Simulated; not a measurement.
# Trilayer SnPbS₂: bands and energy distribution curves

Three sheets of SnPbS₂, cut from the crystal (space group Pmc2₁), with relaxed atoms (a = 4.057 Å and b = 4.113 Å in the plane). On the left, the states along lines of the zone; on the right, cuts at fixed wave vector, each scaled to its own maximum. Calculated with the PBEsol functional (a plane-wave cutoff of 420 eV and 6 × 6 × 1 k-points). Zero is the highest filled state on the path.

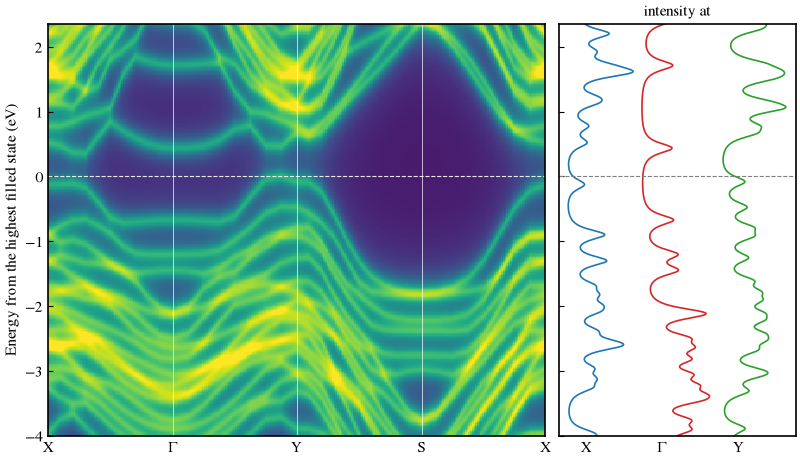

The highest filled state on the path lies between Y and Γ, about 12 % of the way from Y, the lowest empty one between X and Γ, about 30 % of the way from X: an indirect gap of 0.35 eV, with 0.47 eV for the smallest vertical step, between Y and Γ, about 12 % of the way from Y. The two differ so little that spin–orbit coupling, another lattice constant or another functional could make the gap direct. The layer is polar: the vacuum levels on its two sides differ by 1.6 eV, and that field shifts the states of one face against those of the other. Read downwards, the filled peaks at Γ begin at −0.67, −1.21, −1.44 and −2.12 eV.

For this picture levels are drawn 200 meV wide (full width at half height), and joined by number between the computed points, so a crossing can look like a narrow gap; bright means much weight. Intensities here are pure spectral weight; light polarisation and matrix elements would change them. Photoemission itself sees only the part below zero. Whether SnPbS₂ takes this crystal structure at room conditions isn't tested here. Gaps from this functional are too small as a rule. Spin–orbit coupling is left out; a second run with it takes the gap on the mesh from 0.49 to 0.35 eV.

Run time: 78 s on 4 threads of Arm Neoverse V1, shared host (SCF, states at listed k-points and DOS, PBEsol, SnPbS2, 12 atoms, k-mesh 6×6×1, cutoff 420 eV).
